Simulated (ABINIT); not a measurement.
**Optical-spectrum calculation, with input and output: GdP (part 1 of 2)**

System: GdP (2 atoms in the cell).
Method: Kohn-Sham DFT of a periodic cell, LDA, HGH LDA semicore, spin-polarised (ABINIT 10.8.3).

The structure derives from a Materials Project entry.

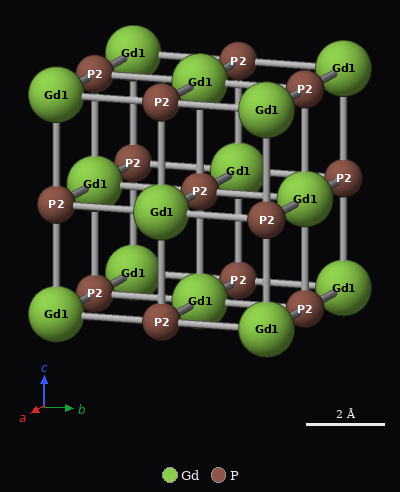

*The structure (ball-and-stick view of the cell 4 times as large as that of the calculation, set on its symmetry axes, seen slightly off an axis; atoms are numbered from 1 in the order of the input). An atom can appear more than once, as a periodic image.*

The input:
```
# Datasets
ndtset 3

# Pseudopotentials
pp_dirpath "./"
pseudos "Gd_sc.hgh, P.hgh"

# Structure
acell 3*1.0 Angstrom
rprim
     0.0000000000     2.8699375197     2.8699375197
     2.8699375197     0.0000000000     2.8699375197
     2.8699375197     2.8699375197     0.0000000000
ntypat 2
znucl 64 15
natom 2
typat 1 2
xred
            0.0            0.0            0.0
            1/2            1/2            1/2

# Plane-wave basis
ecut 70.0

# k points
ngkpt 6 6 6
nshiftk 4
shiftk
     0.5000000000     0.5000000000     0.5000000000
     0.5000000000     0.0000000000     0.0000000000
     0.0000000000     0.5000000000     0.0000000000
     0.0000000000     0.0000000000     0.5000000000
istwfk *1

# Exchange and correlation
ixc 7

# Bands and occupations
occopt 3
tsmear 0.05 eV

# Spin
nsppol 2
spinat
     0.0000000000     0.0000000000     7.0000000000
     0.0000000000     0.0000000000     0.0000000000

# SCF cycle
nstep 80

# Output
iomode 3
prteig 0
prtebands 0

# Dataset 1: ground state
nband1 21
tolvrs1 1.0e-12
prtden1 1
prtwf1 0
kptopt1 1

# Dataset 2: empty bands at fixed density
iscf2 -3
getden2 1
nband2 24
nbdbuf2 4
tolwfr2 1.0e-12
nstep2 120
prtden2 0
kptopt2 1

# Dataset 3: wave functions and velocity matrix elements in the full zone
optdriver3 8
wfk_task3 "wfk_optics_fullbz"
getwfk3 2
nband3 20
kptopt3 1
prtevk3 1
inclvkb3 2
```

File optic.abi:
```
&FILES
 ddkfile_1 = 'runo_DS3_1_EVK.nc',
 ddkfile_2 = 'runo_DS3_2_EVK.nc',
 ddkfile_3 = 'runo_DS3_3_EVK.nc',
 wfkfile = 'runo_DS3_WFK.nc'
/
&PARAMETERS
 broadening = 0.007350,
 domega = 0.002,
 maxomega = 0.8,
 scissor = 0.000000,
 tolerance = 0.002
/
&COMPUTATIONS
 num_lin_comp = 1,
 lin_comp = 11,
 num_nonlin_comp = 0
/
```

Hardware: 1 thread of Intel Xeon (Granite Rapids), 144 GiB of memory available, shared host.

Run as:
```bash
abinit run.abi > log 2>&1
optic optic.abi > optic.log 2>&1
```

Log:
```
.Version 10.8.3 of ABINIT
 DATASET    1 : space group Fm -3 m (#225); Bravais cF (face-center cubic)
================================================================================
 Values of the parameters that define the memory need for DATASET  1.
     intxc =       0    ionmov =       0      iscf =       7    lmnmax =       6
     lnmax =       6     mgfft =      60  mpssoang =       4    mqgrid =    3001
     natom =       2  nloc_mem =       1    nspden =       2   nspinor =       1
    nsppol =       2      nsym =      48    n1xccc =       0    ntypat =       2
    occopt =       3   xclevel =       1
       mpw =        8950          nfft =      216000          nkpt =          28
================================================================================
================================================================================

 DATASET    2 : space group Fm -3 m (#225); Bravais cF (face-center cubic)
================================================================================
 Values of the parameters that define the memory need for DATASET  2.
     intxc =       0    ionmov =       0      iscf =      -3    lmnmax =       6
     lnmax =       6     mgfft =      60  mpssoang =       4    mqgrid =    3001
     natom =       2  nloc_mem =       1    nspden =       2   nspinor =       1
    nsppol =       2      nsym =      48    n1xccc =       0    ntypat =       2
    occopt =       3   xclevel =       1
       mpw =        8950          nfft =      216000          nkpt =          28
================================================================================
================================================================================

 DATASET    3 : space group Fm -3 m (#225); Bravais cF (face-center cubic)
================================================================================
 Values of the parameters that define the memory need for DATASET  3.
     intxc =       0    ionmov =       0      iscf =       7    lmnmax =       6
     lnmax =       6     mgfft =      60  mpssoang =       4    mqgrid =    3001
     natom =       2  nloc_mem =       1    nspden =       2   nspinor =       1
    nsppol =       2      nsym =      48    n1xccc =       0    ntypat =       2
    occopt =       3   xclevel =       1
       mpw =        8950          nfft =      216000          nkpt =          28
================================================================================
================================================================================

--------------------------------------------------------------------------------
------------- Echo of variables that govern the present computation ------------
--------------------------------------------------------------------------------
 -outvars: echo values of preprocessed input variables --------
            acell      1.8897261259E+00  1.8897261259E+00  1.8897261259E+00 Bohr
              amu      1.57250000E+02  3.09737620E+01
             ecut      7.00000000E+01 Hartree
           getden1          0
           getden2          1
           getden3          0
           getwfk1          0
           getwfk2          0
           getwfk3          2
             iscf1          7
             iscf2         -3
             iscf3          7
              ixc           7
           jdtset        1    2    3
         kptrlatt        6   -6    6     -6    6    6     -6   -6    6
          kptrlen      6.50807509E+01
            natom           2
            nband1         21
            nband2         24
            nband3         20
           nbdbuf1          0
           nbdbuf2          4
           nbdbuf3          0
           ndtset           3
            ngfft          60      60      60
             nkpt          28
           nspden           2
           nsppol           2
            nstep1         80
            nstep2        120
            nstep3         80
             nsym          48
           ntypat           2
           occopt           3
        optdriver1          0
        optdriver2          0
        optdriver3          8
           prtden1          1
           prtden2          0
           prtden3          1
        prtebands           0
           prteig           0
           prtevk1          0
           prtevk2          0
           prtevk3          1
            prtwf1          0
            prtwf2          1
            prtwf3          1
            rprim      0.0000000000E+00  2.8699375197E+00  2.8699375197E+00
                       2.8699375197E+00  0.0000000000E+00  2.8699375197E+00
                       2.8699375197E+00  2.8699375197E+00  0.0000000000E+00
           shiftk      5.00000000E-01  5.00000000E-01  5.00000000E-01
          spgroup         225
           spinat      0.0000000000E+00  0.0000000000E+00  7.0000000000E+00
                       0.0000000000E+00  0.0000000000E+00  0.0000000000E+00
           tolvrs1     1.00000000E-12
           tolvrs2     0.00000000E+00
           tolvrs3     0.00000000E+00
           tolwfr1     0.00000000E+00
           tolwfr2     1.00000000E-12
           tolwfr3     0.00000000E+00
           tsmear      1.83746611E-03 Hartree
            typat      1  2
         wfk_task1          0
         wfk_task2          0
         wfk_task3          7
           xangst      0.0000000000E+00  0.0000000000E+00  0.0000000000E+00
                       2.8699375197E+00  2.8699375197E+00  2.8699375197E+00
            xcart      0.0000000000E+00  0.0000000000E+00  0.0000000000E+00
                       5.4233959107E+00  5.4233959107E+00  5.4233959107E+00
             xred      0.0000000000E+00  0.0000000000E+00  0.0000000000E+00
                       5.0000000000E-01  5.0000000000E-01  5.0000000000E-01
            znucl       64.00000   15.00000

================================================================================

 chkinp: Checking input parameters for consistency, jdtset=   1.

 chkinp: Checking input parameters for consistency, jdtset=   2.

 chkinp: Checking input parameters for consistency, jdtset=   3.

================================================================================
== DATASET  1 ==================================================================

--- !DatasetInfo
iteration_state: {dtset: 1, }
dimensions: {natom: 2, nkpt: 28, mband: 21, nsppol: 2, nspinor: 1, nspden: 2, mpw: 8950, }
cutoff_energies: {ecut:  70.0, pawecutdg:  -1.0, }
electrons: {nelect:   2.30000000E+01, charge:   0.00000000E+00, occopt:   3.00000000E+00, tsmear:   1.83746611E-03, }
meta: {optdriver: 0, ionmov: 0, optcell: 0, iscf: 7, paral_kgb: 0, }
...

 Exchange-correlation functional for the present dataset will be:
  LDA: Perdew-Wang 92 LSD fit to Ceperley-Alder data - ixc=7
  J.P.Perdew and Y.Wang, PRB 45, 13244 (1992)

 Real(R)+Recip(G) space primitive vectors, cartesian coordinates (Bohr,Bohr^-1):
 R(1)=  0.0000000  5.4233959  5.4233959  G(1)= -0.0921932  0.0921932  0.0921932
 R(2)=  5.4233959  0.0000000  5.4233959  G(2)=  0.0921932 -0.0921932  0.0921932
 R(3)=  5.4233959  5.4233959  0.0000000  G(3)=  0.0921932  0.0921932 -0.0921932
 Unit cell volume ucvol=  3.1903911E+02 bohr^3
 Angles (23,13,12)=  6.00000000E+01  6.00000000E+01  6.00000000E+01 degrees

 getcut: wavevector=  0.0000  0.0000  0.0000  ngfft=  60  60  60
         ecut(hartree)=     70.000   => boxcut(ratio)=   2.07707

--- Pseudopotential description ------------------------------------------------
- pspini: atom type   1  psp file is ./Gd_sc.hgh
  64.00000  18.00000     10605                znucl, zion, pspdat
    3    1    3    0      2001   0.00000      pspcod,pspxc,lmax,lloc,mmax,r2well

 pspatm : COMMENT -
  the projectors are not normalized,
  so that the KB energies are not consistent with
  definition in PRB44, 8503 (1991).
  However, this does not influence the results obtained hereafter.

- pspini: atom type   2  psp file is ./P.hgh
  15.00000   5.00000     10605                znucl, zion, pspdat
    3    1    1    0      2001   0.00000      pspcod,pspxc,lmax,lloc,mmax,r2well

 pspatm : COMMENT -
  the projectors are not normalized,
  so that the KB energies are not consistent with
  definition in PRB44, 8503 (1991).
  However, this does not influence the results obtained hereafter.

   1.40939715E+03                                ecore*ucvol(ha*bohr**3)
--------------------------------------------------------------------------------

================================================================================

--- !BeginCycle
iteration_state: {dtset: 1, }
solver: {iscf: 7, nstep: 80, nline: 4, wfoptalg: 0, }
tolerances: {tolvrs: 1.00E-12, }
...

     iter   Etot(hartree)      deltaE(h)  residm     vres2   difmagsph maxmagsph
 ETOT  1  -98.844626714424    -9.884E+01 5.090E+00 4.684E+05 1.469E+00 1.469E+00
 ETOT  2  -87.161059078221     1.168E+01 2.478E-01 8.859E+05 1.321E+00 1.481E-01
 ETOT  3  -106.00522910891    -1.884E+01 1.380E+00 8.201E+04 8.621E-01 1.010E+00
 ETOT  4  -109.37879208649    -3.374E+00 1.902E+00 1.192E+05 5.762E-01 4.340E-01
 ETOT  5  -104.26353592919     5.115E+00 5.222E-01 2.341E+05 1.196E-01 3.772E-01
 ETOT  6  -96.529764459167     7.734E+00 6.526E-01 4.149E+05 2.233E-01 1.653E-01
 ETOT  7  -95.316744575570     1.213E+00 1.854E-01 4.415E+05 1.168E-01 2.626E-01
 ETOT  8  -91.783458044366     3.533E+00 7.611E-02 5.639E+05 3.844E-01 1.218E-01
 ETOT  9  -91.501449015617     2.820E-01 9.009E-03 5.749E+05 1.337E-02 1.351E-01
 ETOT 10  -114.58453292034    -2.308E+01 3.365E-02 2.584E+03 6.473E+00 6.477E+00
 ETOT 11  -102.24657344717     1.234E+01 3.949E-02 2.496E+05 5.433E+00 1.044E+00
 ETOT 12  -114.59536228594    -1.235E+01 2.491E-02 5.891E+03 5.649E+00 6.693E+00
 ETOT 13  -94.500072804670     2.010E+01 4.716E-01 5.501E+05 6.584E+00 3.305E-01
 ETOT 14  -105.19498743968    -1.069E+01 9.374E-02 1.972E+05 1.560E+00 1.669E+00
 ETOT 15  -114.60478108022    -9.410E+00 3.000E-01 2.436E+03 4.897E+00 6.567E+00
 ETOT 16  -114.36108372681     2.437E-01 3.704E-02 2.019E+03 9.398E-01 5.627E+00
 ETOT 17  -103.63541553975     1.073E+01 2.145E-02 2.509E+05 4.626E+00 1.001E+00
 ETOT 18  -108.70644420703    -5.071E+00 1.552E-02 1.140E+05 1.699E+00 2.700E+00
 ETOT 19  -110.18320831157    -1.477E+00 5.850E-03 8.715E+04 7.137E-01 3.413E+00
 ETOT 20  -111.29247341110    -1.109E+00 1.169E-03 6.610E+04 6.024E-01 4.016E+00
 ETOT 21  -111.82650525166    -5.340E-01 7.441E-04 5.665E+04 3.308E-01 4.347E+00
 ETOT 22  -114.40177958721    -2.575E+00 3.217E-03 6.704E+03 1.981E+00 6.328E+00
 ETOT 23  -114.54508107909    -1.433E-01 1.072E-03 4.524E+03 2.397E-01 6.567E+00
 ETOT 24  -114.60147220827    -5.639E-02 1.361E-03 3.491E+03 1.178E-01 6.685E+00
 ETOT 25  -114.65262333155    -5.115E-02 4.737E-03 2.387E+03 1.230E-01 6.808E+00
 ETOT 26  -114.70661887372    -5.400E-02 1.583E-02 8.388E+02 1.419E-01 6.950E+00
 ETOT 27  -114.72032753616    -1.371E-02 1.023E-02 1.460E+02 8.858E-02 6.950E+00
 ETOT 28  -114.71032352092     1.000E-02 5.081E-03 5.937E+02 2.641E-02 6.977E+00
 ETOT 29  -114.70471570765     5.608E-03 2.834E-03 8.282E+02 2.883E-02 6.999E+00
 ETOT 30  -114.72119669058    -1.648E-02 1.206E-03 1.871E+02 1.365E-02 6.995E+00
 ETOT 31  -114.72614655838    -4.950E-03 6.685E-03 1.502E-01 1.589E-02 6.988E+00
 ETOT 32  -114.72617384141    -2.728E-05 4.499E-04 1.302E-02 1.668E-03 6.986E+00
 ETOT 33  -114.72617602361    -2.182E-06 1.189E-04 3.733E-03 1.083E-03 6.986E+00
 ETOT 34  -114.72617629632    -2.727E-07 8.200E-05 4.510E-04 1.232E-04 6.986E+00
 ETOT 35  -114.72617633152    -3.520E-08 4.799E-05 3.031E-06 1.384E-04 6.986E+00
 ETOT 36  -114.72617633352    -1.996E-09 4.067E-05 6.977E-07 3.582E-05 6.986E+00
 ETOT 37  -114.72617633375    -2.278E-10 2.155E-05 2.955E-07 1.180E-05 6.986E+00
 ETOT 38  -114.72617633379    -4.630E-11 2.329E-05 7.088E-10 1.636E-06 6.986E+00
 ETOT 39  -114.72617633380    -3.681E-12 1.336E-05 8.002E-10 8.240E-07 6.986E+00
 ETOT 40  -114.72617633380     3.837E-13 1.439E-05 2.073E-11 6.518E-08 6.986E+00
 ETOT 41  -114.72617633380    -1.563E-13 1.286E-05 1.225E-11 4.044E-08 6.986E+00
 ETOT 42  -114.72617633380    -6.935E-12 1.128E-05 3.424E-12 8.308E-09 6.986E+00
 ETOT 43  -114.72617633379     8.455E-12 1.289E-05 1.060E-14 5.311E-09 6.986E+00

 At SCF step   43       vres2   =  1.06E-14 < tolvrs=  1.00E-12 =>converged.

 Cartesian components of stress tensor (hartree/bohr^3)
  sigma(1 1)=  4.04575338E-03  sigma(3 2)=  0.00000000E+00
  sigma(2 2)=  4.04575338E-03  sigma(3 1)=  0.00000000E+00
  sigma(3 3)=  4.04575338E-03  sigma(2 1)=  0.00000000E+00
```
